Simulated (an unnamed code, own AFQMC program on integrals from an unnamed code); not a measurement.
# N₂H (doublet): quantum Monte Carlo beside coupled cluster at distance N1–N2 = 4.000 Å, cc-pVDZ, part 2 of 2

unnamed code, Gaussian basis, and an in-house AFQMC program on its integrals; all values are calculated; cc-pVDZ, frozen cores.

## (8) CCSD(T) on UHF

Input file in.yaml:

```yaml
crystal:
  periodic: [false, false, false]
  atoms:
    - {symbol: N, position_ang: [0.000000, -0.516108, 1.096292]}
    - {symbol: N, position_ang: [0.000000, 0.197008, -2.839628]}
    - {symbol: H, position_ang: [0.000000, 0.319099, 1.743337]}
basis:
  gaussian: {orbitals: cc-pVDZ}
magnetization: {spin_polarized: true, initial_magnetization: 1}
correlation: {method: ccsd_t, electrons: outside_noble_gas, hamiltonian_folder: ham}
```

On the command line:

```console
$ dft run in.yaml --threads 1 --pin off --events-out ev --progress --plain --max-ram 1382MiB
```

Output, cut to the lines that bear on the results:

```text
Functional definition: HF
  name "HF"
  cite "Fock, Z. Phys. 61, 126 (1930) doi:10.1007/BF01340294"
  parent pbe
[...]
318 factors; integrals over basis functions are off by at most 4.5e-4 eV
[...]
mean field -2975.76318589 eV, -109.3572800367 hartree, gradient 2.6e-6 eV, S^2 2.768439; 25 other end points of the search recorded, 0 dependent functions left out
determinant -2975.76318589 eV, -109.3572800367 hartree, with singles and doubles -2981.49888833 eV, -109.5680632134 hartree
determinant -2974.09990895 eV, -109.2961557364 hartree, with singles and doubles -2980.50702418 eV, -109.5316128785 hartree
determinant -2974.09988210 eV, -109.2961547500 hartree, with singles and doubles -2980.50699313 eV, -109.5316117373 hartree
determinant -2974.09986524 eV, -109.2961541302 hartree, with singles and doubles -2980.50706976 eV, -109.5316145533 hartree
[...]
determinant -2973.19554496 eV, -109.2629209728 hartree, with singles and doubles -2979.89814366 eV, -109.5092369321 hartree
determinant -2973.19523657 eV, -109.2629096399 hartree, with singles and doubles -2979.89847096 eV, -109.5092489601 hartree
determinant -2973.19518621 eV, -109.2629077891 hartree, with singles and doubles -2979.89866988 eV, -109.5092562703 hartree
2 core orbitals not correlated: weight in the atoms' cores, before any rotation towards them, 1.000 or more for the frozen orbitals, at most 0.000 for the correlated occupied ones
reference -2975.76318589 eV, -109.3572800367 hartree; 6, 5 occupied and 25, 26 virtual orbitals, 318 factors
second order -4.76167028 eV of doubles, -0.00000000 eV of singles
cycle   1  -5.73578103 eV  change   -7.9e-5 eV  update   3.2e-4
[...]
cycle   7  -5.73592782 eV  change   -3.5e-6 eV  update   3.9e-6
perturbative correction -0.05958477 eV, -0.0021897000 hartree
Total energy: -2981.55869848 eV, -109.5702611962 hartree
```

Wall time 6 s (1 thread of AMD EPYC 7R43 (Zen 3), shared host).

From the report: ⟨S²⟩ of the determinant 2.768 (pure doublet: 0.75); correlation -5.7955 eV; T1 0.007; largest double amplitude 0.05. The determinant is far from a pure spin state, so its energy mixes those of several spin states (harmless only where they are near-degenerate, as at dissociation).

This run also writes the integrals to the folder ham.

## (9) CCSDT(Q) on UHF

in.yaml, as its differences from that of step 8:

```diff
@@ -9,2 +9,2 @@
 magnetization: {spin_polarized: true, initial_magnetization: 1}
-correlation: {method: ccsd_t, electrons: outside_noble_gas, hamiltonian_folder: ham}
+correlation: {method: ccsdt_q, electrons: outside_noble_gas}
```

The command is unchanged.

Output, cut to the lines that bear on the results:

```text
Functional definition: HF
  name "HF"
  cite "Fock, Z. Phys. 61, 126 (1930) doi:10.1007/BF01340294"
  parent pbe
[...]
531 factors; integrals over basis functions are off by at most 1.8e-7 eV
[...]
mean field -2975.76319789 eV, -109.3572804777 hartree, gradient 2.7e-6 eV, S^2 2.768439; 25 other end points of the search recorded, 0 dependent functions left out
determinant -2975.76319789 eV, -109.3572804777 hartree, with singles and doubles -2981.49889337 eV, -109.5680633988 hartree
determinant -2974.09992211 eV, -109.2961562203 hartree, with singles and doubles -2980.50703970 eV, -109.5316134486 hartree
determinant -2974.09989502 eV, -109.2961552248 hartree, with singles and doubles -2980.50700501 eV, -109.5316121739 hartree
determinant -2974.09987836 eV, -109.2961546126 hartree, with singles and doubles -2980.50707845 eV, -109.5316148728 hartree
[...]
determinant -2973.19557038 eV, -109.2629219073 hartree, with singles and doubles -2979.89816356 eV, -109.5092376633 hartree
determinant -2973.19526206 eV, -109.2629105765 hartree, with singles and doubles -2979.89849155 eV, -109.5092497167 hartree
determinant -2973.19521146 eV, -109.2629087172 hartree, with singles and doubles -2979.89868816 eV, -109.5092569419 hartree
2 core orbitals not correlated: weight in the atoms' cores, before any rotation towards them, 1.000 or more for the frozen orbitals, at most 0.000 for the correlated occupied ones
reference -2975.76319789 eV, -109.3572804777 hartree; 6, 5 occupied and 25, 26 virtual orbitals, 531 factors
second order -4.76167110 eV of doubles, -0.00000000 eV of singles
cycle   1  -5.50761054 eV  change   -7.5e-1 eV  update   4.7e-2
[...]
cycle   5  -5.80704855 eV  change   -2.1e-7 eV  update   1.2e-6
perturbative correction -0.00394490 eV, -0.0001449726 hartree
Total energy: -2981.57419134 eV, -109.5708305483 hartree
```

Run time: 37 s. Hardware: 1 thread of AMD EPYC 7R43 (Zen 3), shared host; peak memory 0.29 GiB.

From the report: ⟨S²⟩ of the determinant 2.768 (pure doublet: 0.75); correlation -5.8110 eV; T1 0.007; largest double amplitude 0.05. The determinant is far from a pure spin state, so its energy mixes those of several spin states (harmless only where they are near-degenerate, as at dissociation).

## (10) Phaseless AFQMC, CISD trial on UHF

It reads the integrals that the CCSD(T) run on this determinant wrote.

On the command line:

```console
$ afqmc ham --method phaseless --trial cisd --walkers 60 --populations 1 --least-time 40 --time-step 0.005 --steps-per-block 50 --equilibration-blocks 40 --max-blocks 300 --target-error 0.0008 --factor-cut 1e-05 --start spin_pure --seed 8135 --release-times 0.24,0.51,0.99,1.62,2.4 --release-step 0.03 --release-every 4 --taylor-order 6
```

Output:

```text
orbitals 31  electrons 6 5  factors 191 of 318
reference energy -109.35728004 Eh
CCSD correlation -0.21079146 Eh in 12 cycles, weight of the determinant in the CISD state 0.9290
energy of the start -109.567215 Eh
 block  time / (1/Eh)  mean weight  energy / Eh
     1     0.250  0.9999  -109.566051
     2     0.500  0.9980  -109.566806
     3     0.750  0.9989  -109.569509
     4     1.000  1.0010  -109.571386
     5     1.250  1.0016  -109.570657
     6     1.500  1.0020  -109.571231
     7     1.750  1.0016  -109.568838
     8     2.000  0.9999  -109.569641
     9     2.250  1.0003  -109.570369
    10     2.500  1.0002  -109.571176
    11     2.750  1.0005  -109.570113
    16     4.000  0.9990  -109.571026
    21     5.250  0.9991  -109.571466
    26     6.500  0.9990  -109.569736
    31     7.750  0.9997  -109.571786
    36     9.000  1.0038  -109.570322
    41    10.250  0.9986  -109.571616
    46    11.500  1.0006  -109.569266
    51    12.750  0.9997  -109.572357
    56    14.000  0.9999  -109.572917
    61    15.250  0.9991  -109.569074
    66    16.500  1.0020  -109.571045
    71    17.750  1.0029  -109.568911
    76    19.000  0.9991  -109.571132
    81    20.250  1.0008  -109.570968
    86    21.500  1.0003  -109.570168
    91    22.750  0.9995  -109.568140
    96    24.000  1.0012  -109.570039
   101    25.250  0.9993  -109.570379
   106    26.500  1.0019  -109.575207
   111    27.750  0.9995  -109.572039
   116    29.000  0.9996  -109.568920
   121    30.250  0.9965  -109.568852
   126    31.500  1.0021  -109.568809
   131    32.750  1.0013  -109.569337
   136    34.000  0.9954  -109.568208
   141    35.250  0.9992  -109.567738
   146    36.500  0.9994  -109.570756
   151    37.750  1.0008  -109.571800
   156    39.000  1.0022  -109.568208
   161    40.250  0.9988  -109.569566
   166    41.500  1.0021  -109.567919
   171    42.750  1.0010  -109.569193
   176    44.000  1.0008  -109.571685
   181    45.250  0.9983  -109.573564
   186    46.500  1.0007  -109.569719
   191    47.750  0.9966  -109.569785
   196    49.000  0.9986  -109.566737
blocks merged  error / Eh  count
     1  0.000127  160
     2  0.000154  80
     4  0.000170  40
     8  0.000207  20
    16  0.000230  10
released: time / (1/Eh)  energy / Eh  error  mean overlap
  0.24  -109.571001  0.000231  0.9812
  0.51  -109.570927  0.000218  0.9839
  0.99  -109.571024  0.000200  0.9712
  1.62  -109.571077  0.000292  0.9492
  2.40  -109.571096  0.000289  0.9518
energy -109.570315 +/- 0.000207 Eh
```

Energy -2981.5602 ± 0.0056 eV. Caveats: constraint bias not in the error.

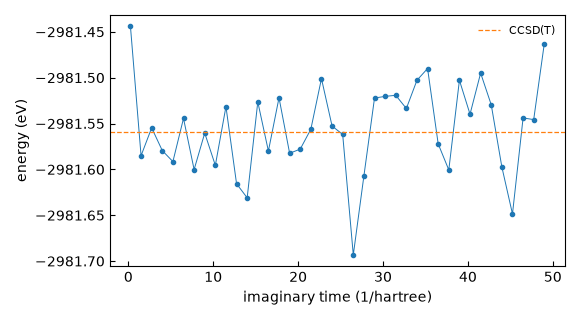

Block energies along the walk.

## (11) Phaseless AFQMC, single-determinant trial on UHF

It reads the integrals that the CCSD(T) run on this determinant wrote.

On the command line:

```console
$ afqmc ham --method phaseless --trial hf --walkers 120 --populations 1 --least-time 40 --time-step 0.005 --steps-per-block 20 --equilibration-blocks 160 --max-blocks 600 --target-error 0.0024000000000000002 --factor-cut 1e-05 --start spin_pure --seed 4767 --taylor-order 6
```

Output:

```text
orbitals 31  electrons 6 5  factors 191 of 318
reference energy -109.35728004 Eh
CCSD correlation -0.21079146 Eh in 12 cycles, weight of the determinant in the CISD state 0.9290
energy of the start -109.357844 Eh
 block  time / (1/Eh)  mean weight  energy / Eh
     1     0.100  1.0010  -109.416735
     2     0.200  0.9987  -109.459720
     3     0.300  1.0016  -109.481154
     4     0.400  0.9999  -109.504030
     5     0.500  1.0018  -109.531938
     6     0.600  1.0032  -109.543680
     7     0.700  0.9998  -109.545584
     8     0.800  1.0012  -109.536713
     9     0.900  0.9993  -109.550267
    10     1.000  1.0001  -109.564924
    15     1.500  1.0021  -109.554117
    29     2.900  0.9996  -109.565272
    43     4.300  0.9992  -109.568996
    57     5.700  0.9984  -109.550550
    71     7.100  0.9988  -109.557421
    85     8.500  0.9990  -109.552015
    99     9.900  0.9997  -109.565796
   113    11.300  1.0018  -109.539857
   127    12.700  0.9990  -109.555154
   141    14.100  0.9997  -109.579289
   155    15.500  0.9982  -109.560364
   169    16.900  1.0008  -109.571905
   183    18.300  1.0000  -109.577916
   197    19.700  1.0014  -109.552157
   211    21.100  1.0003  -109.559628
   225    22.500  1.0007  -109.572015
   239    23.900  1.0011  -109.556030
   253    25.300  0.9995  -109.575288
   267    26.700  1.0012  -109.564677
   281    28.100  1.0002  -109.584445
   295    29.500  1.0018  -109.553960
   309    30.900  0.9993  -109.535877
   323    32.300  1.0005  -109.560899
   337    33.700  1.0013  -109.596218
   351    35.100  0.9986  -109.563017
   365    36.500  1.0026  -109.587608
   379    37.900  1.0005  -109.551168
   393    39.300  0.9985  -109.551059
   407    40.700  1.0001  -109.576873
   421    42.100  0.9990  -109.571849
   435    43.500  0.9988  -109.587589
   449    44.900  0.9989  -109.567414
   463    46.300  0.9993  -109.589966
   477    47.700  0.9992  -109.580719
   491    49.100  0.9999  -109.615943
   505    50.500  0.9998  -109.568297
   519    51.900  0.9995  -109.578883
   533    53.300  0.9996  -109.569490
   547    54.700  1.0000  -109.591376
blocks merged  error / Eh  count
     1  0.000702  400
     2  0.000903  200
     4  0.001119  100
     8  0.001355  50
    16  0.001236  25
    32  0.001302  12
energy -109.571504 +/- 0.001355 Eh
```

Energy -2981.5925 ± 0.0369 eV. Caveats: constraint bias not in the error.

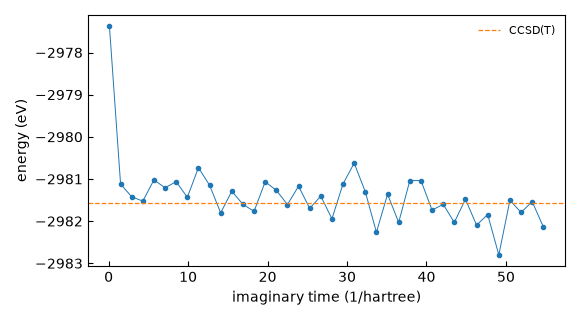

Block energies along the walk.

## (12) AFQMC on the ladder

On the UHF determinant, counted from CCSDT(Q) (a yardstick, not exact):

| level | energy (eV) | from CCSDT(Q) (kJ/mol) | statistical error (kJ/mol) |
| --- | --- | --- | --- |
| HF | -2975.7632 | +560.7 |  |
| MP2 | -2980.5249 | +101.2 |  |
| CCSD | -2981.4991 | +7.2 |  |
| CCSD(T) | -2981.5587 | +1.5 |  |
| CCSDT(Q) | -2981.5742 | 0.0 |  |
| Phaseless AFQMC, CISD trial, step 0.005, 60 walkers | -2981.5602 | +1.4 | 0.5 |
| Phaseless AFQMC, single-determinant trial, step 0.005, 120 walkers | -2981.5925 | -1.8 | 3.6 |

The functionals' totals stand on their own zeros and serve differences with other points: PBE -2984.205 eV; r2SCAN -2986.798 eV; PBE0 -2984.853 eV; B3LYP -2988.153 eV; wB97M-V -2987.189 eV; B2PLYP -2985.658 eV.

## (13) Summary of results

The summary covers parts 1 to 2.

| quantity | value |
| --- | --- |
| CCSD(T) on UHF from CCSDT(Q) | +1.5 kJ/mol |
| Phaseless AFQMC, CISD trial on UHF from CCSDT(Q) | +1.4 ± 0.5 kJ/mol |
| Phaseless AFQMC, single-determinant trial on UHF from CCSDT(Q) | -1.8 ± 3.6 kJ/mol |

In words: On UHF the phaseless walk with the CISD trial lies +1.4 kJ/mol from CCSDT(Q), within three error bars. Error bars are statistical and leave out the constraint, the time step and what remains of the start.
